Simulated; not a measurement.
**Ga3Se (Pm-3m): frozen displacement of one atom, by script**

Aim: a frozen displacement of one atom, for Ga3Se (Pm-3m), run from a script.

Program: an electronic-structure code through its Python package. Level of theory: DFT PBE, plane waves, PAW. These are calculated values, not measurements.

## 1. Starting point

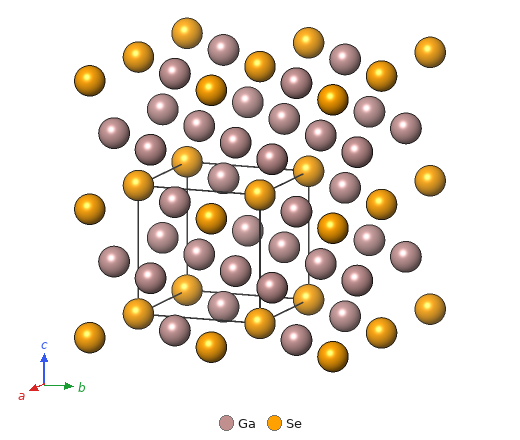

The structure that the script starts from, seen slightly off an axis (gallium pink, selenium orange). 2×2×2 cells are drawn. Atoms on cell faces are repeated.

No structure file is read: the coordinates are typed or built in the script.

## 2. Script

ga3se.py

```python
import warnings

import dft as az
import numpy as np

warnings.simplefilter("ignore", az.DeckWarning)

lattice = az.Lattice.of(
    [4.432465, 0.0, 0.0],
    [0.0, 4.432465, 0.0],
    [0.0, 0.0, 4.432465],
)
sites = [
    ("Ga", [0.0, 0.5, 0.5]),
    ("Ga", [0.5, 0.0, 0.5]),
    ("Ga", [0.5, 0.5, 0.0]),
    ("Se", [0.0, 0.0, 0.0]),
]
system = az.Crystal(lattice=lattice)
for symbol, position in sites:
    system = system.atom(symbol, position)

inverse = np.linalg.inv(np.array(system.lattice.vectors))
home = np.array(system.sites[1].position)
values = np.linspace(-0.02, 0.02, 5)
energies, pulls = [], []
for shift in values:
    moved = system.move(1, to=home + shift * inverse[0])
    base = (
        moved.calculation()
        .pseudopotentials("paw")
        .basis(16 * az.Ha)
        .kpoints(5, 5, 5)
        .occupations("gaussian", width=0.05)
        .forces()
    )
    data = base.run().report
    energies.append(data["free_energy_ev"])
    pulls.append(data["forces_ev_ang"][1][0])

print("shift (A)   dE (eV)   force along x (eV/A)")
for shift, e, f in zip(values, energies, pulls):
    print(f"{shift:8.3f} {e - energies[2]:10.5f} {f:12.4f}")
print(f"stiffness from energies {2 * np.polyfit(values, energies, 2)[0]:.3f}, from forces {-np.polyfit(values, pulls, 1)[0]:.3f} eV/A^2")
```

## 3. The input behind the calls

The engine receives this input (first run):

```yaml
crystal:
  lattice:
    - [4.432465, 0.0, 0.0]
    - [0.0, 4.432465, 0.0]
    - [0.0, 0.0, 4.432465]
  atoms:
    - { symbol: Ga, position: [0.0, 0.5, 0.5] }
    - { symbol: Ga, position: [0.495487838031434, 0.0, 0.5] }
    - { symbol: Ga, position: [0.5, 0.5, 0.0] }
    - { symbol: Se, position: [0.0, 0.0, 0.0] }
basis:
  ecutwfc: 435.382179935808
kpoints:
  mp_grid:
    grid: [5, 5, 5]
hamiltonian:
  pseudopotentials:
    kind: paw
scf:
  occupations:
    method: gaussian
    width: 0.05
output:
  forces: true
```

## 4. Launch

On the command line:

```
$ python ga3se.py
```

What it wrote:

```text
shift (A)   dE (eV)   force along x (eV/A)
  -0.020    0.00019       0.0190
  -0.010    0.00005       0.0095
   0.000    0.00000       0.0000
   0.010    0.00005      -0.0095
   0.020    0.00019      -0.0190
stiffness from energies 0.951, from forces 0.951 eV/A^2
```

Run time: 29 s. Hardware: 1 thread of Arm Neoverse V1, shared host; peak memory 0.42 GiB.

## 5. Inputs of later runs

The engine's inputs for some of the other runs:

Run 2, against run 1:

```diff
@@ -8 +8 @@
-    - { symbol: Ga, position: [0.495487838031434, 0.0, 0.5] }
+    - { symbol: Ga, position: [0.49774391901571696, 0.0, 0.5] }
```

Run 3, against run 1:

```diff
@@ -8 +8 @@
-    - { symbol: Ga, position: [0.495487838031434, 0.0, 0.5] }
+    - { symbol: Ga, position: [0.5, 0.0, 0.5] }
```

Run 5, against run 1:

```diff
@@ -8 +8 @@
-    - { symbol: Ga, position: [0.495487838031434, 0.0, 0.5] }
+    - { symbol: Ga, position: [0.5045121619685661, 0.0, 0.5] }
```

## 6. What each run gave

From the records of these 5 runs:

```
run  shift of atom 2 from run 1 (Å)  energy from run 3 (meV/atom)  SCF cycles  CPU time (s)
  1                           0.000                          0.05           7           6.9
  2                           0.010                          0.01           7           6.6
  3                           0.020                          0.00           7           1.5
  4                           0.030                          0.01           7           6.5
  5                           0.040                          0.05           7           6.5
```

Energies are free energies F = E - TS of the smeared occupations. 

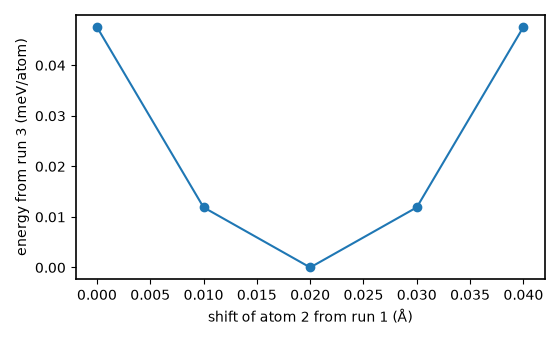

Energy against shift of atom 2 from run 1; lines join the points.

## 7. Outcome

```
                                    quantity          value
                               runs compared              5
                             range of energy  0.05 meV/atom
lowest point, shift of atom 2 from run 1 (Å)          0.020
```

In words: The curvature of the energy gives 0.951 eV/Å² and the slope of the force 0.951 eV/Å², a positive curvature. Notes:
- The mesh is modest for a metal, so energies can be off by several to tens of meV an atom and pressures by half a GPa or more; differences at equal mesh fare better.
- In a metal a curvature from energy changes of a few meV or less hangs on mesh and smearing, in size and even in sign.
- No functional is typed, so the default, PBE, holds.
- The structure comes from a database of computed cells and needn't be a stable or known phase.
- All periodic images of the atom move with it, so the curvature is one diagonal element of the zone-centre force constants and no normal mode; a positive value doesn't exclude soft modes in which several atoms move.
